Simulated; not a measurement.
# Sc₅Ge₃ seen along its three axes

Sc₅Ge₃, hexagonal, space group P6₃/mcm (No. 193); a = 7.939 Å and c = 5.905 Å. The picture shows the structure after relaxing cell and atoms with r²SCAN.

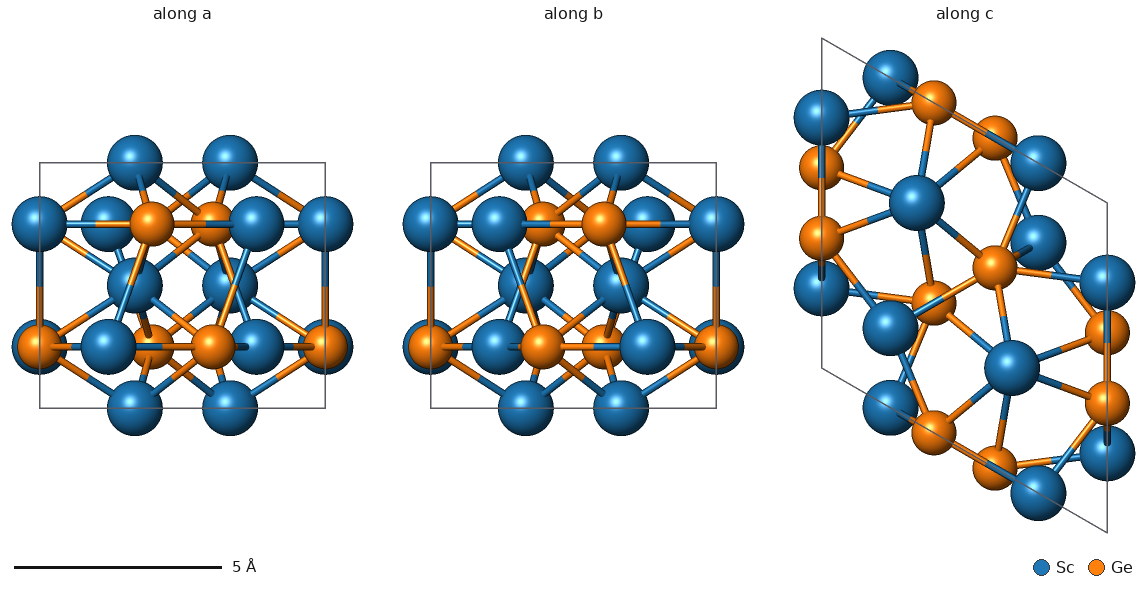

Down c the outline of the cell is a rhombus with angles of 60° and 120°, 7.94 Å on a side. The other two views show the cell's height c = 5.90 Å.

Atoms that lie behind one another merge in such a view: the 26 balls drawn show at 18 places down a, 18 places down b and 22 places down c.

The structure is taken as given: this run doesn't tell whether it is the form that the compound takes at room conditions.

The run (cell relaxation, r2SCAN, Sc5Ge3, 16 atoms, k-mesh 6×6×7, cutoff 500 eV) took 2.6 min on 4 threads of Arm Neoverse V1, shared host.
